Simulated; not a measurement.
**CH3NO2Si: a spread of methods and bases**

Aim: run CH3NO2Si under a spread of inputs, and see what each costs and gives.

Computed with an electronic-structure code, Gaussian basis. Level: the settings change from run to run.

### Step 1. The relaxed structure

The geometry comes from an earlier relaxation with PBE0-D4 in a triple-zeta def2 set; it is a stationary point, not always the lowest conformer.

8 atoms, charge 0, spin multiplicity 1.

Atoms are counted from 1 here; the program's logs count them from 0.

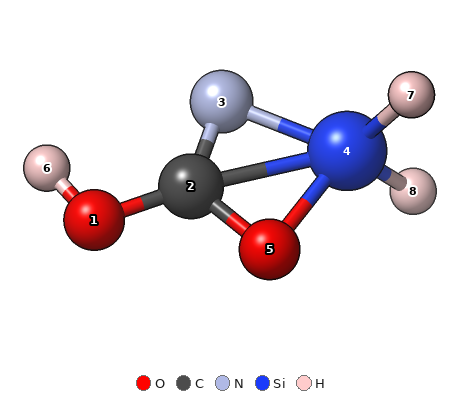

The structure; oxygen red, carbon dark grey, nitrogen light blue, silicon blue, hydrogen pink; atoms are numbered from 1 in the order of the file.

### Step 2. B3LYP/6-31G*

Options: the search for lower states set to full.

Input file in.yaml:

```yaml
crystal:
  periodic: [false, false, false]
  atoms:
    - {symbol: O, position_ang: [-0.371034, 2.020019, 0.302287]}
    - {symbol: C, position_ang: [-0.150546, 0.742172, 0.078121]}
    - {symbol: N, position_ang: [-0.602036, -0.004451, -0.872915]}
    - {symbol: Si, position_ang: [0.336302, -1.229099, -0.060303]}
    - {symbol: O, position_ang: [0.662709, 0.125928, 0.968991]}
    - {symbol: H, position_ang: [-0.959210, 2.328255, -0.399631]}
    - {symbol: H, position_ang: [1.558582, -1.732087, -0.723083]}
    - {symbol: H, position_ang: [-0.382667, -2.307939, 0.650633]}
basis:
  gaussian: {orbitals: "6-31G*"}
hamiltonian: {xc: {name: B3LYP}}
scf: {lower_state_search: full}
output: {forces: true}
```

The run is started by

```
$ dft run in.yaml --threads 2 --pin off --events-out ev --progress --plain --max-ram 4352MiB
```

The log of the run (excerpt; [...] marks lines left out):

```text
Functional definition: B3LYP
  name "B3LYP"
  cite "Stephens, Devlin, Chabalowski & Frisch, J. Phys. Chem. 98, 11623 (1994) doi:10.1021/j100096a001"
  cite "Becke, Phys. Rev. A 38, 3098 (1988) doi:10.1103/PhysRevA.38.3098"
  cite "Lee, Yang & Parr, Phys. Rev. B 37, 785 (1988) doi:10.1103/PhysRevB.37.785"
  cite "Vosko, Wilk & Nusair, Can. J. Phys. 58, 1200 (1980) doi:10.1139/p80-159"
[...]
795 factors; integrals over basis functions are off by at most 9.5e-4 eV
[...]
mean field -14547.47592723 eV, -534.6098796923 hartree, gradient 2.8e-5 eV, S^2 0.000000; 0 other end points of the search recorded, 0 dependent functions left out
[...]
reference -14547.47614029 eV, -534.6098875223 hartree; 23, 23 occupied and 62, 62 virtual orbitals, 795 factors
Total energy: -14547.47614029 eV, -534.6098875223 hartree
Atom 0 at    -0.371034     2.020019     0.302287 Å, force     0.105983     0.523792     0.369365 eV/Å
Atom 1 at    -0.150546     0.742172     0.078121 Å, force    -0.133425     0.192773    -0.107822 eV/Å
Atom 2 at    -0.602036    -0.004451    -0.872915 Å, force    -0.327664    -0.066996    -0.491057 eV/Å
Atom 3 at     0.336302    -1.229099    -0.060303 Å, force     0.120388    -0.768624    -0.152108 eV/Å
Atom 4 at     0.662709     0.125928     0.968991 Å, force     0.432010     0.093548     0.649750 eV/Å
Atom 5 at    -0.959210     2.328255    -0.399631 Å, force    -0.226167     0.127611    -0.266112 eV/Å
Atom 6 at     1.558582    -1.732087    -0.723083 Å, force     0.029413    -0.046600    -0.011607 eV/Å
Atom 7 at    -0.382667    -2.307939     0.650633 Å, force    -0.000538    -0.055505     0.009591 eV/Å
Dipole moment:    -0.038545    -0.108593    -0.099974 e Å
```

Run time: 1 s. Hardware: 2 threads of INTEL XEON PLATINUM 8581C at 2.30GHz, shared host.

Largest force 0.793 eV/Å, dipole 0.73 D.

### Step 3. wB97X-V/x2c-TZVPPall

This run has relativity set to scalar.

Changes to in.yaml since step 2:

```diff
@@ -12,5 +12,4 @@
 basis:
-  gaussian: {orbitals: "6-31G*"}
-hamiltonian: {xc: {name: B3LYP}}
-scf: {lower_state_search: full}
+  gaussian: {orbitals: x2c-TZVPPall}
+hamiltonian: {xc: {name: wB97X-V}, pseudopotentials: {relativity: scalar}}
 output: {forces: true}
```

Launched as before.

The log of the run (excerpt; [...] marks lines left out):

```text
Functional definition: wB97X-V
  name "wB97X-V"
  cite "Mardirossian & Head-Gordon, Phys. Chem. Chem. Phys. 16, 9904 (2014) doi:10.1039/C3CP54374A"
  cite "Becke, J. Chem. Phys. 107, 8554 (1997) doi:10.1063/1.475007"
  cite "Vydrov & Van Voorhis, J. Chem. Phys. 133, 244103 (2010) doi:10.1063/1.3521275"
[...]
      + integral(e_c_pw_opposite_spin*poly(b97_u_opposite, cos0, cos1)) + vv10(b, c)
1116 factors; their error is unknown
238 factors; integrals over basis functions are off by at most 7.9e-6 eV
[...]
mean field -14568.40990332 eV, -535.3791891240 hartree, gradient 5.9e-5 eV, S^2 0.000000; 0 other end points of the search recorded, 0 dependent functions left out
[...]
reference -14568.40990157 eV, -535.3791890599 hartree; 23, 23 occupied and 185, 185 virtual orbitals, 1116 factors
Total energy: -14568.40990157 eV, -535.3791890599 hartree
Relativity: scalar
Atom 0 at    -0.371034     2.020019     0.302287 Å, force    -0.085392     0.303342     0.006510 eV/Å
Atom 1 at    -0.150546     0.742172     0.078121 Å, force    -0.069594    -0.019328    -0.106534 eV/Å
Atom 2 at    -0.602036    -0.004451    -0.872915 Å, force     0.013281    -0.056566    -0.004876 eV/Å
Atom 3 at     0.336302    -1.229099    -0.060303 Å, force     0.051785    -0.215835    -0.017319 eV/Å
Atom 4 at     0.662709     0.125928     0.968991 Å, force     0.098116    -0.084516     0.103277 eV/Å
Atom 5 at    -0.959210     2.328255    -0.399631 Å, force     0.020221     0.006281     0.031188 eV/Å
Atom 6 at     1.558582    -1.732087    -0.723083 Å, force    -0.058484     0.020187     0.025207 eV/Å
Atom 7 at    -0.382667    -2.307939     0.650633 Å, force     0.030068     0.046435    -0.037453 eV/Å
Dipole moment:    -0.022594    -0.112786    -0.079193 e Å
```

Run time: 6 s. Hardware: 2 threads of INTEL XEON PLATINUM 8581C at 2.30GHz, shared host; peak memory 0.62 GiB.

Largest force 0.315 eV/Å, dipole 0.67 D.

### Step 4. B97M-V/6-31G*

Options: a grid of angular degree 23.

Changes to in.yaml since step 3:

```diff
@@ -12,4 +12,4 @@
 basis:
-  gaussian: {orbitals: x2c-TZVPPall}
-hamiltonian: {xc: {name: wB97X-V}, pseudopotentials: {relativity: scalar}}
+  gaussian: {orbitals: "6-31G*", final_grid: {core_spheres: 8, valence_spheres: 7, degree: 23}}
+hamiltonian: {xc: {name: B97M-V}}
 output: {forces: true}
```

The command is unchanged.

The log of the run (excerpt; [...] marks lines left out):

```text
Functional definition: B97M-V
  name "B97M-V"
  cite "Mardirossian & Head-Gordon, J. Chem. Phys. 142, 074111 (2015) doi:10.1063/1.4907719"
  cite "Becke, J. Chem. Phys. 107, 8554 (1997) doi:10.1063/1.475007"
  cite "Vydrov & Van Voorhis, J. Chem. Phys. 133, 244103 (2010) doi:10.1063/1.3521275"
  # Of w^i u^j: cxij and so on, Table III.
[...]
  gx(w, u) = cx00 + cx01*u + cx02*u^2 + (cx10 + cx11*u)*w
  gss(w, u) = css00 + css02*u^2 + css10*w + (css32*w^3 + css42*w^4)*u^2
  gos(w, u) = cos00 + cos01*u + cos03*u^3 + cos10*w + cos32*w^3*u^2
[...]
      + integral(e_c_pw_mod_opposite_spin*gos(b97_w_opposite, b97_u_opposite)) + vv10(b, c)
947 factors; their error is unknown
[...]
mean field -14543.70734633 eV, -534.4713868987 hartree, gradient 1.6e-5 eV, S^2 0.000000; 0 other end points of the search recorded, 0 dependent functions left out
[...]
reference -14543.70739100 eV, -534.4713885404 hartree; 23, 23 occupied and 62, 62 virtual orbitals, 947 factors
Total energy: -14543.70739100 eV, -534.4713885404 hartree
Atom 0 at    -0.371034     2.020019     0.302287 Å, force     0.117246     0.234047     0.263804 eV/Å
Atom 1 at    -0.150546     0.742172     0.078121 Å, force    -0.056721    -0.076639    -0.112363 eV/Å
Atom 2 at    -0.602036    -0.004451    -0.872915 Å, force    -0.235429    -0.070335    -0.362113 eV/Å
Atom 3 at     0.336302    -1.229099    -0.060303 Å, force    -0.058025    -0.132924    -0.137739 eV/Å
Atom 4 at     0.662709     0.125928     0.968991 Å, force     0.272400     0.207460     0.471964 eV/Å
Atom 5 at    -0.959210     2.328255    -0.399631 Å, force    -0.090082    -0.015909    -0.133982 eV/Å
Atom 6 at     1.558582    -1.732087    -0.723083 Å, force     0.056617    -0.063552    -0.016945 eV/Å
Atom 7 at    -0.382667    -2.307939     0.650633 Å, force    -0.006006    -0.082148     0.027374 eV/Å
Dipole moment:    -0.046337    -0.067944    -0.093945 e Å
```

Run time: 1.2 s. Hardware: 2 threads of INTEL XEON PLATINUM 8581C at 2.30GHz, shared host.

Largest force 0.583 eV/Å, dipole 0.60 D.

### Step 5. RPBE/aug-pcseg-2

Options: multiplicity 3, restricted open-shell orbitals, atoms shaken by 0.03 Å, D4 dispersion, relativity set to none.

Input file in.yaml:

```yaml
crystal:
  periodic: [false, false, false]
  atoms:
    - {symbol: O, position_ang: [-0.380207, 2.034686, 0.251600]}
    - {symbol: C, position_ang: [-0.139580, 0.725498, 0.056658]}
    - {symbol: N, position_ang: [-0.614648, 0.071675, -0.872210]}
    - {symbol: Si, position_ang: [0.296438, -1.197605, -0.049956]}
    - {symbol: O, position_ang: [0.652449, 0.097794, 0.982224]}
    - {symbol: H, position_ang: [-0.979723, 2.301359, -0.379255]}
    - {symbol: H, position_ang: [1.542885, -1.707162, -0.774341]}
    - {symbol: H, position_ang: [-0.413081, -2.350453, 0.642463]}
basis:
  gaussian: {orbitals: aug-pcseg-2}
magnetization: {spin_polarized: false, initial_magnetization: 2}
hamiltonian: {xc: {name: RPBE}, dispersion: d4, pseudopotentials: {relativity: none}}
```

Launched as before.

The log of the run (excerpt; [...] marks lines left out):

```text
Functional definition: RPBE
  name "RPBE"
  cite "Hammer, Hansen & Nørskov, Phys. Rev. B 59, 7413 (1999) doi:10.1103/PhysRevB.59.7413"
  cite "Perdew, Burke & Ernzerhof, Phys. Rev. Lett. 77, 3865 (1996) doi:10.1103/PhysRevLett.77.3865"
[...]
1291 factors; their error is unknown
[...]
mean field -14544.03162391 eV, -534.4833038801 hartree, gradient 4.0e-6 eV, S^2 2.000000; 12 other end points of the search recorded, 0 dependent functions left out
reference -14544.03172112 eV, -534.4833074523 hartree; 24, 22 occupied and 279, 281 virtual orbitals, 1291 factors
Total energy: -14544.69089367 eV, -534.5075315967 hartree
```

Wall time 45 s (2 threads of INTEL XEON PLATINUM 8581C at 2.30GHz, shared host); peak memory 1.4 GiB.

### Step 6. r2SCAN0/def2-TZVPP

This run has D3(BJ) dispersion, high accuracy.

Input file in.yaml:

```yaml
crystal:
  periodic: [false, false, false]
  atoms:
    - {symbol: O, position_ang: [-0.371034, 2.020019, 0.302287]}
    - {symbol: C, position_ang: [-0.150546, 0.742172, 0.078121]}
    - {symbol: N, position_ang: [-0.602036, -0.004451, -0.872915]}
    - {symbol: Si, position_ang: [0.336302, -1.229099, -0.060303]}
    - {symbol: O, position_ang: [0.662709, 0.125928, 0.968991]}
    - {symbol: H, position_ang: [-0.959210, 2.328255, -0.399631]}
    - {symbol: H, position_ang: [1.558582, -1.732087, -0.723083]}
    - {symbol: H, position_ang: [-0.382667, -2.307939, 0.650633]}
basis:
  gaussian: {orbitals: def2-TZVPP}
hamiltonian: {xc: {name: r2SCAN0}, dispersion: d3bj}
accuracy: high
output: {forces: true}
```

The command is unchanged.

The log of the run (excerpt; [...] marks lines left out):

```text
Warning: the engine holds no damping parameters fitted to this dispersion correction and functional, so the run takes those fitted to r2scan0 beside the three-body term, which d3bj leaves out (hamiltonian.dispersion, under Limitations)
Functional definition: r2SCAN0
  name "r2SCAN0"
  cite "Bursch, Neugebauer, Ehlert & Grimme, J. Chem. Phys. 156, 134105 (2022) doi:10.1063/5.0086040"
  cite "Furness, Kaplan, Ning, Perdew & Sun, J. Phys. Chem. Lett. 11, 8208 (2020) doi:10.1021/acs.jpclett.0c02405"
  cite "Furness, Kaplan, Ning, Perdew & Sun, J. Phys. Chem. Lett. 11, 9248 (2020) doi:10.1021/acs.jpclett.0c03077"
  parent r2scan
[...]
3657 factors; integrals over basis functions are off by at most 5.5e-9 eV
[...]
mean field -14545.98376485 eV, -534.5550437362 hartree, gradient 2.9e-8 eV, S^2 0.000000; 0 other end points of the search recorded, 0 dependent functions left out
[...]
reference -14545.98376550 eV, -534.5550437604 hartree; 23, 23 occupied and 185, 185 virtual orbitals, 3657 factors
Total energy: -14546.03082616 eV, -534.5567732075 hartree
Atom 0 at    -0.371034     2.020019     0.302287 Å, force    -0.160453    -0.146605    -0.288198 eV/Å
Atom 1 at    -0.150546     0.742172     0.078121 Å, force    -0.020388    -0.095871    -0.069085 eV/Å
Atom 2 at    -0.602036    -0.004451    -0.872915 Å, force     0.219511     0.056873     0.334119 eV/Å
Atom 3 at     0.336302    -1.229099    -0.060303 Å, force    -0.016832     0.189771     0.055755 eV/Å
Atom 4 at     0.662709     0.125928     0.968991 Å, force    -0.187099    -0.048816    -0.284790 eV/Å
Atom 5 at    -0.959210     2.328255    -0.399631 Å, force     0.218597    -0.117157     0.259761 eV/Å
Atom 6 at     1.558582    -1.732087    -0.723083 Å, force    -0.127793     0.050915     0.067778 eV/Å
Atom 7 at    -0.382667    -2.307939     0.650633 Å, force     0.074457     0.110890    -0.075339 eV/Å
Dipole moment:    -0.025358    -0.106757    -0.080572 e Å
```

Wall time 16 s (2 threads of INTEL XEON PLATINUM 8581C at 2.30GHz, shared host); peak memory 1.3 GiB.

Largest force 0.404 eV/Å, dipole 0.65 D.

[end of part 1 of 2]

Hardware for the timed runs behind this: 2 threads of Intel Xeon Platinum 8581C. The machines were shared with other jobs. The program was a development build.
